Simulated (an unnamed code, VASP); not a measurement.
**SnS2 in two plane-wave programs**

Wanted: the spread between two codes on one cell, functional and k mesh. The cell is taken from a series of runs on this material, whose earlier steps may have relaxed or scaled it; both programs get it as it stands.

Program: the unnamed code. Level of theory: plane waves, with VASP 6.6.1 beside it; single point at PBE. Results are calculated unless marked as measured.

**1. The structure**

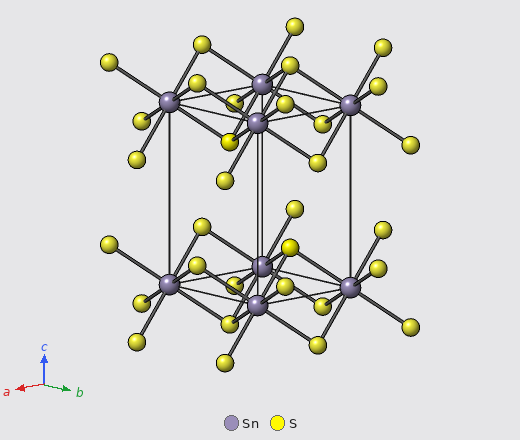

Start, viewed from a free direction; tin purple, sulfur yellow. Some periodic images of atoms are drawn too.

**2. VASP: single point, PBE**

With cell and atoms fixed, the geometry can't cause a difference; cores, projectors, grids and the points listed under the comparison can.

Lines of VASP's logs that name or quote its potential files are left out.

INCAR

```
SYSTEM = SnS2
PREC = Accurate
ENCUT = 520
EDIFF = 1E-06
NELM = 100
ISMEAR = 0
SIGMA = 0.03
LREAL = .FALSE.
ALGO = Normal
GGA = PE
NBANDS = 19
LORBIT = 11
LWAVE = .FALSE.
LCHARG = .FALSE.
KPAR = 2
ISIF = 2
```

POSCAR

```
SnS2
1.0
    3.7016098100      0.0000000000      0.0000000000
   -1.8508049000      3.2056881300      0.0000000000
    0.0000000000      0.0000000000      6.9472032300
Sn S
1 2
Direct
    0.0000000000      0.0000000000      0.0000000000
    0.6666666700      0.3333333300      0.7872393900
    0.3333333300      0.6666666700      0.2127606100
```

KPOINTS

```
Automatic mesh
0
Gamma
8 8 4
0 0 0
```

PAW data sets: Sn_d_GW and S_GW (PBE family, release 64).

The run is started by

```sh
$ mpirun -np 2 vasp_std
```

Numbers of over 12 decimals in the logs are rounded to 6 here.

Output:

```text
[banner, memory and clock lines left out]
running    2 mpi-ranks, on    1 nodes
 distrk:  each k-point on    1 cores,    2 groups
 distr:  one band on    1 cores,    1 groups

 POSCAR found type information on POSCAR SnS
 POSCAR found :  2 types and       3 ions
 LDA part: xc-table for (Slater+PW92), standard interpolation
 POSCAR, INCAR and KPOINTS ok, starting setup
 FFT: planning ... GRIDC
 FFT: planning ... GRID_SOFT
 FFT: planning ... GRID
 WAVECAR not read
 entering main loop
       N       E                     dE             d eps       ncg     rms          rms(c)
DAV:   1     0.174555094039E+03    0.17456E+03   -0.10855E+04  1942   0.711E+03
DAV:   2     0.513577775871E+01   -0.16942E+03   -0.16436E+03  2304   0.107E+03
DAV:   3    -0.130588215803E+02   -0.18195E+02   -0.17890E+02  2392   0.163E+02
DAV:   4    -0.137214898140E+02   -0.66267E+00   -0.66085E+00  2438   0.243E+01
DAV:   5    -0.137495248412E+02   -0.28035E-01   -0.28029E-01  2236   0.362E+00    0.885E+00
DAV:   6    -0.132424462465E+02    0.50708E+00   -0.11321E+00  2244   0.465E+01    0.525E+00
DAV:   7    -0.132148424151E+02    0.27604E-01   -0.30827E-01  2094   0.877E+00    0.234E+00
DAV:   8    -0.132154624644E+02   -0.62005E-03   -0.39916E-02  1892   0.745E+00    0.345E-01
DAV:   9    -0.132140513316E+02    0.14111E-02   -0.82590E-03  1828   0.331E+00    0.181E-01
DAV:  10    -0.132142331171E+02   -0.18179E-03   -0.16500E-03  2334   0.305E-01    0.319E-02
DAV:  11    -0.132142188989E+02    0.14218E-04   -0.10893E-04  1900   0.110E-01    0.302E-02
DAV:  12    -0.132142309505E+02   -0.12052E-04   -0.27483E-05  1590   0.811E-02    0.539E-03
DAV:  13    -0.132142300893E+02    0.86124E-06   -0.33043E-06  1844   0.473E-02
   1 F= -.13214230E+02 E0= -.13214230E+02  d E =-.329537E-13
```

Parts of OUTCAR (step 2):

```text
ion  position               nearest neighbor table
   1  0.000  0.000  0.000-   2 2.60   3 2.60   3 2.60   2 2.60   2 2.60   3 2.60
   2  0.667  0.333  0.787-   1 2.60   1 2.60   1 2.60
   3  0.333  0.667  0.213-   1 2.60   1 2.60   1 2.60

  LATTYP: Found a hexagonal cell.
 ALAT       =     3.7016098100
 C/A-ratio  =     1.8768059268

 Subroutine GETGRP returns: Found 12 space group operations
 (whereof 12 operations were pure point group operations)

The static configuration has the point symmetry D_3d.

 Found     35 irreducible k-points:

   k-points           NKPTS =     35   k-points in BZ     NKDIM =     35   number of bands    NBANDS=     19

   dimension x,y,z NGX =    28 NGY =   28 NGZ =   54
   dimension x,y,z NGXF=    56 NGYF=   56 NGZF=  108

   ENCUT  =  520.0 eV  38.22 Ry    6.18 a.u.   6.88  6.88 12.92*2*pi/ulx,y,z

   NELECT =      26.0000    total number of electrons

 k-points in reciprocal lattice and weights: Automatic mesh
   0.00000000  0.00000000  0.00000000       0.004
   0.12500000 -0.00000000  0.00000000       0.023
   0.25000000 -0.00000000  0.00000000       0.023
   0.37500000 -0.00000000  0.00000000       0.023
   0.50000000 -0.00000000  0.00000000       0.012
   0.12500000  0.12500000  0.00000000       0.023
   0.25000000  0.12500000  0.00000000       0.047
   0.37500000  0.12500000  0.00000000       0.047
   0.25000000  0.25000000  0.00000000       0.023
[...]
0.25000000  0.25000000  0.50000000       0.023
   0.37500000  0.25000000  0.50000000       0.023

 average (electrostatic) potential at core
       1 -78.3317       2 -91.7953       3 -91.7953

 E-fermi :   1.8793

 k-point     1 :       0.0000    0.0000    0.0000
  band No.  band energies     occupation
    ...
      9       1.2608      2.00000
     10       1.2608      2.00000
     11       1.3242      2.00000
     12       1.6176      2.00000
     13       1.6176      2.00000
     14       3.7867      0.00000
     15       5.5222      0.00000
     16       7.1435      0.00000
     17       7.1435      0.00000
     18       9.4213      0.00000
    ...

 k-point     2 :       0.1250   -0.0000    0.0000
  band No.  band energies     occupation
    ...
      9       0.1647      2.00000
     10       0.8297      2.00000
     11       1.0155      2.00000
     12       1.3603      2.00000
     13       1.7306      2.00000
     14       4.4080      0.00000
     15       6.1647      0.00000
     16       6.9695      0.00000
     17       7.4844      0.00000
     18       9.9347      0.00000
    ...

 k-point     3 :       0.2500   -0.0000    0.0000
  band No.  band energies     occupation
    ...
      9      -1.2198      2.00000
     10       0.0297      2.00000
     11       0.1936      2.00000
     12       1.4141      2.00000
     13       1.6858      2.00000
     14       4.2873      0.00000
     15       6.4785      0.00000
     16       8.0304      0.00000
     17       8.0569      0.00000
     18       9.1480      0.00000
    ...

  Total       -0.0143747     -0.0143747     -0.0213371     -0.0000000      0.0000000      0.0000000
  in kB       -0.2793743     -0.2793743     -0.4146897     -0.0000000      0.0000000      0.0000000
  external PRESSURE =      -0.3244794 kB  Pullay stress =       0.0000000 kB

  energy-cutoff  :      520.00
  volume of cell :       82.44
      direct lattice vectors                 reciprocal lattice vectors
     3.701609810  0.000000000  0.000000000     0.270152731  0.155972752  0.000000000
    -1.850804900  3.205688130  0.000000000     0.000000000  0.311945504  0.000000000
     0.000000000  0.000000000  6.947203230     0.000000000  0.000000000  0.143942817

 POSITION                                       TOTAL-FORCE (eV/Angst)
 -----------------------------------------------------------------------------------
      0.00000      0.00000      0.00000         0.000000      0.000000      0.000000
      1.85080      1.06856      5.46911         0.000000     -0.000000     -0.000489
     -0.00000      2.13713      1.47809        -0.000000      0.000000      0.000489
 -----------------------------------------------------------------------------------
    total drift:                               -0.000000      0.000000     -0.000000

  FREE ENERGIE OF THE ION-ELECTRON SYSTEM (eV)
  ---------------------------------------------------
  free  energy   TOTEN  =       -13.2142300893 eV

  energy  without entropy=      -13.2142300893  energy(sigma->0) =      -13.21423009

 total charge
# of ion       s       p       d       f       tot
--------------------------------------------------
    1        0.966   0.943  10.168   0.047  12.125
    2        1.355   2.299   0.026   0.000   3.679
    3        1.355   2.299   0.026   0.000   3.679
--------------------------------------------------
tot          3.676   5.540  10.220   0.047  19.483

[... 3 further parts left out ...]
```

The run ends at a pressure of -0.03 GPa, with forces up to 4.9e-4 eV/Å.

**3. The unnamed code: single point, PBE**

The unnamed code runs on its default PAW (the set named soft_2) files.

The same cell, functional, mesh and smearing now go to the unnamed code, which takes its cutoff from its data sets.

input.yaml

```yaml
crystal:
  lattice:
    - [3.70160981, 0.0, 0.0]
    - [-1.8508049, 3.20568813, 0.0]
    - [0.0, 0.0, 6.94720323]
  atoms:
    - { symbol: Sn, position: [0.0, 0.0, 0.0] }
    - { symbol: S, position: [0.66666667, 0.33333333, 0.78723939] }
    - { symbol: S, position: [0.33333333, 0.66666667, 0.21276061] }
hamiltonian:
  xc: pbe
  pseudopotentials: { kind: paw }
kpoints:
  mp_grid: { grid: [8, 8, 4] }
scf:
  occupations: { method: gaussian, width: 0.03 }
  n_extra_bands: 4
output:
  forces: true
  stress: true
  eigenvalues: true
```

The run is started by

```sh
$ dft run input.yaml --threads 2 --pin off --max-ram 4608MiB --backend cpu --events-out ev --progress --plain --runs-dir out
```

Output:

```text
scf.n_extra_bands = 4 over 13 filled bands (N_el = 26.0): the run solves 17 bands
Engine: dft, aarch64-unknown-linux-gnu
Pseudopotentials: kind: paw
Pseudopotential: Sn, paw, valence charge 14, recommended cutoff 420 eV (normal), Sn.paw
Pseudopotential: S, paw, valence charge 6, recommended cutoff 420 eV (normal), S.paw
Functional definition: PBE
  parameter kappa = 0.804
  parameter beta = 0.066725
  exchange = pbe_x(kappa = kappa, mu = beta*pi^2/3)
  correlation = pbe_c(beta = beta)
Crystal: 3 atoms, lattice volume = 82.437 Å³
Basis set: ecut = 420 eV, 1607 PW (Γ), exchange–correlation on 50×50×96 points (8 copies of the dense FFT grid, shifted against one another)
Bands: 17, of which v1, the nominal top of the filled ones, is band 13 counted from 1 (12 counted from 0)
Symmetry: 12 space group operations
Space group: P-3m1 (ITA 164), of the structure as read, at distance tolerance 4.4e-5 Å
k-points: 35 of 256
Non-local potential: Sn, projectors of the file, l = 0: 2, l = 1: 2, l = 2: 2, l = 3: 2
Non-local potential: S, projectors of the file, l = 0: 2, l = 1: 2, l = 2: 2
PAW form: soft (Blöchl's): semilocal exchange-correlation on the pseudo side does not see the compensation charge
PAW one-centre angular grid: Sn, 590 points (default); XC on 64 Gauss nodes
PAW one-centre angular grid: S, 110 points (default); XC on 64 Gauss nodes
Initial density: superposition of atomic densities (neutral atoms: chi_scale 0, normalization atom), corrected by the library's trained network
Initial wavefunctions: pseudopotential atomic-orbital guess
Functional: x = pbe(κ = 0.804, μ = 0.219515), c = pbe(β = 0.066725)
SCF iter   1: F=—  HF=-7829.485209 eV  |F-HF|=—  |Δ(HF+E_count)|=         —  Δρ=1.38e-3  dr2=2.15e-3  ethr=1.77e-3  ⟨swp⟩=6.4  Hψ=3560  notcnv=0
preconditioner: auto → Resta (q_TF=auto, 2.251 Å⁻¹)  ε∞=2.7  [insulator: Δε(μ)=1.536 eV  Ē_g=15.885 eV  σ=0.030 eV  W_gap=1.00  n_scr=22 (ndim 8)  ℏωp=20.9 eV  f_vac=0.178  D(μ)=0.00/eV (n_scr^D=0)  ε∞_Penn≈2.7]
SCF iter   2: F=—  HF=-7829.484449 eV  |F-HF|=—  |Δ(HF+E_count)|=   7.60e-4  Δρ=7.34e-4  dr2=4.02e-4  ethr=8.28e-6  ⟨swp⟩=2.3  Hψ=1330  notcnv=0
SCF iter   3: F=—  HF=-7829.484583 eV  |F-HF|=—  |Δ(HF+E_count)|=   1.34e-4  Δρ=2.63e-4  dr2=6.32e-5  ethr=1.54e-6  ⟨swp⟩=2.0  Hψ=1050  notcnv=0
SCF iter   4: F=—  HF=-7829.484645 eV  |F-HF|=—  |Δ(HF+E_count)|=   6.26e-5  Δρ=8.87e-5  dr2=8.65e-6  ethr=2.43e-7  ⟨swp⟩=2.0  Hψ=753  notcnv=0
SCF iter   5: F=—  HF=-7829.484655 eV  |F-HF|=—  |Δ(HF+E_count)|=   9.79e-6  Δρ=1.89e-5  dr2=3.23e-7  ethr=3.33e-8  ⟨swp⟩=2.0  Hψ=1050  notcnv=0
SCF iter   6: F=-7829.484656 eV  HF=-7829.484656 eV  |F-HF|=1.45e-10  |Δ(HF+E_count)|=   5.86e-7  Δρ=3.18e-6  dr2=1.43e-8  ethr=3.85e-10  ⟨swp⟩=6.3  Hψ=2846  notcnv=0
SCF 1 converged in 6 iterations: F = -7829.484656 eV  dr2 = 1.43e-8
  greatest PAW one-centre occupation: 0.993 electrons in one spin orbital (limit 2), on the Sn atom at site 0 (counted from 0), in its partial waves of l = 2
SCF converged after 6 iterations
Free energy (F): -7829.484656 eV
Harris-Foulkes:  -7829.484656 eV  (|F-HF|=1.45e-10)
Internal energy: -7829.484656 eV  (E = F + TS)
E sigma→0 (E₀):  -7829.484656 eV
Fermi energy:    4.779571 eV
--- Per-component energies (eV) ---
  E_band       = -177.213502
  E_kinetic    = 399.111803
  E_local      = -2181.672494  (includes V_loc(G=0)·N_el)
  E_nonlocal   = 26.845578
  E_hartree    = 1110.574312
  E_xc         = -574.052316
  E_vxc        = -267.832040  (∫ρ·V_xc dr)
  E_paw        = -5343.127563  (= ΣΔE_a)
  E_vpaw       = -374.810669  (= ΣTr[D̂ρ^β])
  E_aug_tail   = 0.000003  (compensation charges beyond the density's cutoff)
  E_ewald      = -1267.163980
  E_smearing   = -0.000000  (= −TS)
  E_closure    = 0.000000  (closes the sum)
  Σ components = -7829.484656   (vs F -7829.484656, Δ=0.00e0)
--- Forces (eV/Å), atoms counted from 1 ---
  atom   1  Sn    -0.00000000     0.00000000     0.00000000
  atom   2  S      0.00000000    -0.00000000    -0.00264964
  atom   3  S      0.00000000     0.00000000     0.00264964
  max |Σ_I F_I| component: 3.70e-17 eV/Å
--- Stress (GPa, compression-positive) ---
        0.044008       0.000000      -0.000000
        0.000000       0.044008      -0.000000
       -0.000000      -0.000000       0.026842
  P = ⅓ Tr σ = 0.0383 GPa (0.383 kbar)
--- Band table (eV; the first three rows and the last of 35) ---
  k-point 0: bands = [... 9 lower, 3.5363, 3.5982, 3.8928, 3.8928, 6.0668, 7.7987, 9.4224, 9.4224]
  k-point 1: bands = [... 9 lower, 3.5316, 3.5316, 3.9002, 3.9002, 6.3668, 7.7989, 9.4033, 9.4033]
  k-point 2: bands = [... 9 lower, 3.5269, 3.5269, 3.9074, 3.9074, 6.6223, 7.7971, 9.3842, 9.3842]
  k-point 34: bands = [... 9 lower, 0.6556, 1.3112, 3.4273, 3.6454, 6.6886, 9.8286, 9.9054, 11.1139]
```

It took 2.6 s on 2 threads of Arm Neoverse N1, shared host; peak memory 0.35 GiB.

The run ends at a pressure of 0.04 GPa, with forces up to 0.0026 eV/Å.

**4. Differences**

Known differences besides the PAW data sets themselves: the cutoff is 420 eV in the unnamed code and 520 eV in VASP; VASP leaves aspherical gradient terms in its spheres out (LASPH is not set), the unnamed code keeps them. Total energies have different zeros and are not compared.

Compared:

```csv
quantity,unnamed code,VASP,difference
pressure (GPa),0.04,-0.03,+0.07
gap on the k mesh (eV),1.540,1.536,+0.004
```

At this near-relaxed geometry the largest component of a force difference is 2 meV/Å. The unnamed code's pressure holds a Pulay correction of 0.03 GPa; VASP's holds none.

**5. Further runs**

How far does this hang on the set-up? Further runs change one program's set-up at a time, as the table lists.

```csv
run,difference in gap on the k mesh (eV)
as above,0.0040
VASP with the data sets Sn_d and S_h and a cutoff of 650 eV,0.0025
```

**6. Summary of results**

| Item | Value |
| --- | --- |
| difference in gap on the k mesh (single point, PBE) | 0.0040 eV |

In words: The difference in gap on the k mesh is 0.0040 eV (single point, PBE), within the 0.08 eV picked in this series as the mark of a large difference. For single point, PBE: VASP with the data sets Sn_d and S_h and a cutoff of 650 eV cuts the difference in gap on the k mesh from 0.0040 to 0.0025 eV; whether that points to the cause isn't shown. How closely two codes agree says nothing of how well the functional describes the real material.

[Lines on the potential files, build, host, timing and source positions are cut from VASP's logs without a mark.]

[Logs are printed without paths, hosts, clocks, repeated set-up lines and the standing remarks that a program may print on its own settings, such as how far it seeks lower states.]

[Hosts, paths, dates, database ids (printed as entryN), source tags and the programs' standing remarks are cut or masked in the printed files.]
